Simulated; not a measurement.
# Charge state −1 of H_i (antibonding, by P) in BP (F-43m), part 2 of 2

One charge state (−1) of a hydrogen interstitial in BP (F-43m), run in a cell of 54 host atoms with 1 H put in.

Plane-wave PAW DFT, r2SCAN; relaxation and single points of a defect supercell at fixed charge in a uniform background.

So far: The starting structure; Relaxing the atoms, r2SCAN.

## Step 3: Single point

Level of this step: plane-wave PAW DFT, r2SCAN; single point of a charged defect supercell on the structure relaxed with r2SCAN; PAW set soft_1.

This run also reports how far each state near the gap is spread.

Input file qm1.point/input.yaml:

```yaml
crystal:
  checkpoint: "../qm1.relax.run"
  host: checkpoint
total_charge: -1
basis:
  ecutwfc: 500
  xc_grid: 2
hamiltonian:
  xc: r2scan
  pseudopotentials: { kind: paw, paw: { folder: soft_1 } }
kpoints:
  mp_grid: { grid: [2, 2, 2], shift: [0.5, 0.5, 0.5] }
scf:
  occupations: { method: fixed }
  max_iter: 80
output:
  forces: true
  eigenvalues: true
  charged_corrections:
    epsilon: 9.31
    static_epsilon: 9.42
    defect_position: [0.189277, 0.522611, 0.522611]
  eigenstates: { localisation: true }
  populations: true
  band_densities: [{ bands: [v1, v1] }, { bands: [c1, c1] }]
  write_density: true
  write_potential: true
  volumetric_format: npy
  elf: true
checkpoint:
  read: "../qm1.relax.run"
  write: "../qm1.point.run"
  compress: false
  write_wavefunctions: false
  write_every: 100000
```

Run with:

```sh
$ dft run input.yaml --threads 4 --pin off --max-ram 7536MiB --backend cpu --events-out ev --progress --plain --runs-dir out
```

Numbers of over 12 decimals in the logs are rounded to 6 here.

Log:

```text
[...]
crystal.checkpoint: the structure is that of <dir>, a `relax` run, at its step 6: its result, under r2scan at a charge of -1 e; 55 atoms read, 0 with a starting moment; crystal.structure_sha256 for this input is
[...]
Crystal: 55 atoms, lattice volume = 658.912 Å³
Basis set: ecut = 500 eV, 16625 PW (Γ), exchange–correlation on 144×144×144 points (8 copies of the dense FFT grid, shifted against one another)
Bands: 164, of which v1, the nominal top of the filled ones, is band 109 counted from 1 (108 counted from 0)
Symmetry: 1 space group operations
[...]
k-points: 4 of 8 (time reversal used)
[...]
SCF iter   1: F=—  HF=-24753.850262 eV  |F-HF|=—  |Δ(HF+E_count)|=         —  Δρ=2.05e-6  dr2=2.15e-8  dr2_τ=4.13e-10  ethr=3.13e-11  ⟨swp⟩=3.0  Hψ=1541  notcnv=0
[...]
SCF iter   2: F=-24753.850262 eV  HF=-24753.850262 eV  |F-HF|=5.52e-9  |Δ(HF+E_count)|=   8.96e-9  Δρ=1.28e-6  dr2=8.64e-9  dr2_τ=1.54e-10  ethr=9.88e-12  ⟨swp⟩=9.0  Hψ=3245  notcnv=0
SCF 1 converged in 2 iterations: F = -24753.850262 eV  dr2 = 8.64e-9
[...]
SCF converged after 2 iterations
Free energy (F): -24753.850262 eV
[...]
Internal energy: -24753.850262 eV  (E = F + TS)
E sigma→0 (E₀):  -24753.850262 eV
Fermi energy:    9.146802 eV
[...]
--- Forces (eV/Å), atoms counted from 1 ---
  atom   1  B      0.00126720     0.00058793     0.00105100
  atom   2  P      0.00230029     0.00181597     0.00196698
  [... 1 atom left out ...]
  atom   4  P      0.00195626    -0.00099342     0.00146258
  [... 3 atoms left out ...]
  atom   8  P      0.00204735     0.00155851    -0.00148810
  [... 1 atom left out ...]
  atom  10  P     -0.00007820    -0.00126787    -0.00243752
  [... 4 atoms left out ...]
  atom  15  B      0.00102303     0.00240777     0.00175971
  [... 1 atom left out ...]
  atom  17  B      0.00077462    -0.00125886     0.00137772
  [... 9 atoms left out ...]
  atom  27  B      0.00226723     0.00057230     0.00176877
  [... 1 atom left out ...]
  atom  29  B     -0.00204310    -0.00038128     0.00041090
  [... 3 atoms left out ...]
  atom  33  B     -0.00192166    -0.00168856     0.00170715
  [... 12 atoms left out ...]
  atom  46  P     -0.00190622     0.00196643     0.00092076
  [... 8 atoms left out ...]
  atom  55  H     -0.00265947    -0.00189270    -0.00477022
  max |Σ_I F_I| component: 4.79e-3 eV/Å
--- Charged-cell corrections in eV (Makov–Payne, q = -1.000 e, ε = 9.310 of the electrons, 9.420 with the ions) ---
[...]
E_corr1          = +0.256686  (monopole, q²α_M/2εL)
  F Makov-Payne    = n/a  (the rows are of the electrons' constant alone; dft place-levels tells what screens the charge)
[...]
--- Band table (eV) ---
[...]
[... further k-points left out ...]
--- Löwdin populations: 55 sites ---
  site symbol       q [e]
     0      B      3.6117
     1      P      4.3444
  [... 1 atom left out ...]
     3      P      4.3215
  [... 3 atoms left out ...]
     7      P      4.3214
  [... 1 atom left out ...]
     9      P      4.3189
  [... 4 atoms left out ...]
    14      B      3.6146
  [... 1 atom left out ...]
    16      B      3.6161
  [... 9 atoms left out ...]
    26      B      3.6146
  [... 1 atom left out ...]
    28      B      3.6161
  [... 3 atoms left out ...]
    32      B      3.6161
  [... 12 atoms left out ...]
    45      P      4.3215
  [... 8 atoms left out ...]
    54      H      1.2212
  spilling = 0.008435 (of n_electrons = 218.000000)
--- Band densities, each state counted as filled ---
  window                                       electrons  max residual (eV)  cut levels
  bands: [v1, v1]                               2.000000             2.7e-9           0
  bands: [c1, c1]                               2.000000             2.6e-5           1
```

Wall time 30 s (4 threads of Arm Neoverse V1, shared host); peak memory 2.7 GiB.

States next to the filling edge at the first k-point, on the run's own zero (eigenstates.tsv). The participation number counts the atoms that a state is spread over, of 55; bands count from 0.

```
spin  band  energy (eV)  occupation  participation  largest share on  share
both   103        7.490        2.00           52.8               B31   0.03
both   104        7.490        2.00           52.8               B53   0.03
both   105        7.658        2.00           52.2               B35   0.03
both   106        8.421        2.00           52.9               B31   0.03
both   107        8.421        2.00           52.9               B53   0.03
both   108        8.681        2.00            9.4               H55   0.30
both   109       10.476        0.00           53.7               P38   0.02
both   110       10.476        0.00           53.7               P38   0.02
both   111       10.594        0.00           51.2               P38   0.03
both   112       10.796        0.00           50.8               P54   0.03
both   113       10.796        0.00           50.8               P24   0.03
```

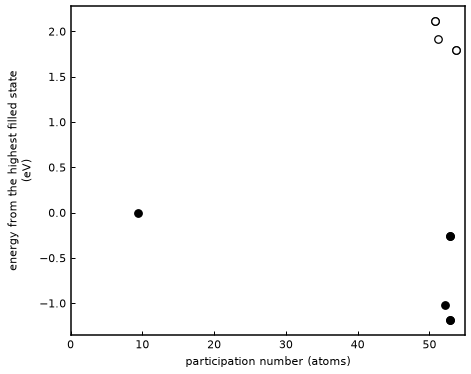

States next to the filling edge at the first k-point: energy against spread. Filled marks are occupied, open marks empty.

Under r2SCAN at the first k-point of a 2×2×2 shifted mesh, the highest filled state is spread over 9 of 55 atoms, and the lowest empty one, 1.80 eV above it, is spread over 54 of 55 atoms.

Löwdin populations of the atoms near the centre, and their excess over far atoms of the same element, which can also hold differences between inequivalent host sites (the log counts sites from 0):

```csv
atom,distance from the centre (Å),electrons,excess
H55,0.54,1.221,-
P10,1.41,4.319,-0.033
B33,2.06,3.616,0.005
B17,2.06,3.616,0.005
B29,2.07,3.616,0.005
P8,2.18,4.321,-0.031
P46,2.19,4.321,-0.031
P4,2.19,4.321,-0.031
```

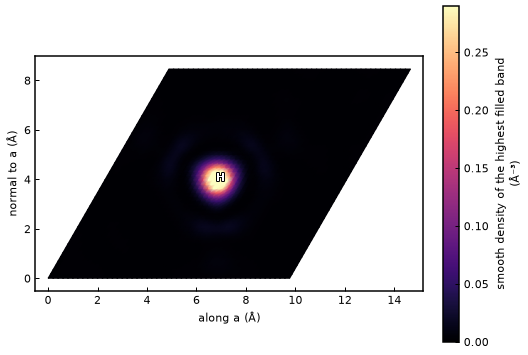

Smooth density of the highest filled band in the ac plane at fractional y = 0.523, through the centre, with atoms of H within 0.45 Å of it.

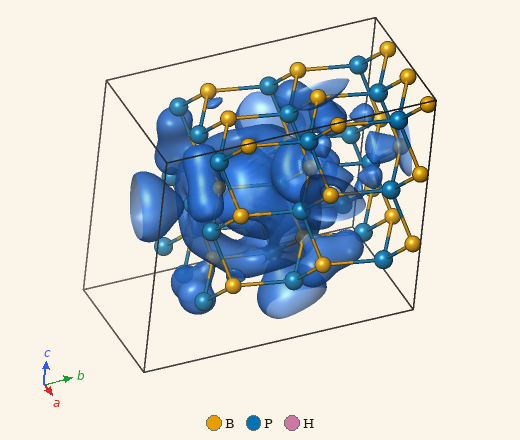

Surface of smooth density of the highest filled band = 0.0046 Å⁻³, which holds about 70 % of the integral of its size.

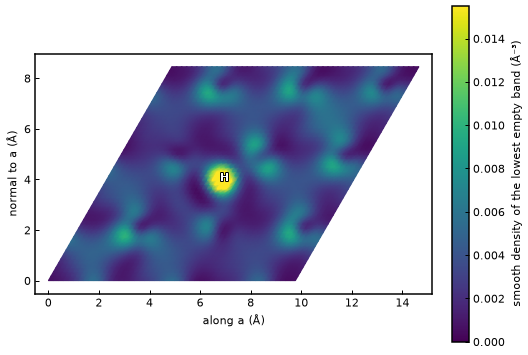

Smooth density of the lowest empty band in the ac plane at fractional y = 0.523, through the centre, with atoms of H within 0.45 Å of it.

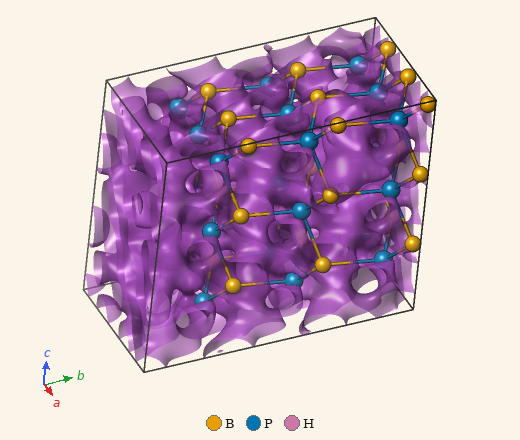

Surface of smooth density of the lowest empty band = 0.0027 Å⁻³, which holds about 70 % of the integral of its size.

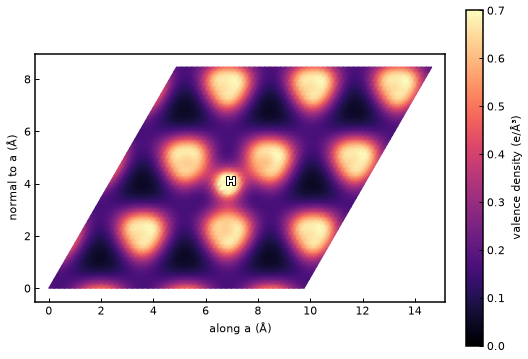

Valence density in the ac plane at fractional y = 0.523, through the centre, with atoms of H within 0.45 Å of it. It is the smooth field of the valence electrons, not physical close to the nuclei.

From the caveats of place-levels on the r2SCAN run of this state at a 2×2×2 shifted mesh, each cut to its opening words:

- charge −1: its alignment with the host at atomic sites is doubtful: the mean over the far sites moves by +0.0552 eV from their farther parts to their nearer, more than [...]

## Step 4: Results

| Quantity | Value |
| --- | --- |
| charge | −1 |
| total moment | none, the run has no spin polarisation |
| energy gained in the first finished relaxation of this state as set up | 1.84 eV, from the start as set up |
| largest displacement from the places given at the start | 0.54 Å |
| neighbours of H55 | P 1.94, P 1.95, P 1.95, P 1.95, B 2.32, B 2.32, B 2.32, B 2.33, B 2.33, B 2.33 Å |
| correction by place-levels, image charge and alignment (r2SCAN) | 0.21 eV |
| highest filled state at the first k-point | spread over 9 of 55 atoms |
| lowest empty state at the first k-point | 1.80 eV above it, spread over 54 of 55 atoms |

What this shows: At charge −1 the cell relaxes by 1.84 eV from its start (a figure that depends in part on that start) in its first finished relaxation; after the last one (r2SCAN) atoms stand up to 0.54 Å from the places given at the start; at the first k-point the highest filled state is spread over 9 of 55 atoms and the lowest empty one lies 1.80 eV above it. place-levels (r2SCAN) holds charge −1 at 0 μB, and puts (0/−1) at 0.75 eV (no change of the lowest state) above the valence top, with a gap of 1.47 eV. The energy fell by 1.844 eV from the randomly displaced start; against the sites as typed, H55 ends farthest off, by 0.54 Å, once the mean shift is taken out. Against a neutral run at the same places, place-levels reads the difference in charge as narrow (1.24 Å where it is widest against the cell, wide from 1.38 Å); the carrier so read can be that of either run. What this leaves open: r2SCAN makes the gap too small and tends to spread out bound carriers.

[Logs are printed without paths, hosts, clocks, repeated set-up lines and the standing remarks that a program may print on its own settings, such as how far it seeks lower states.]

[Hosts, paths, dates, database ids (printed as entryN), source tags and the programs' standing remarks are cut or masked in the printed files.]

[A defect's name tells the site on which it was built; relaxed atoms can leave that site.]

[For some hosts the program warned that the k-mesh of the response run may be too coarse for force constants and the static dielectric constant; such warnings are not shown here.]
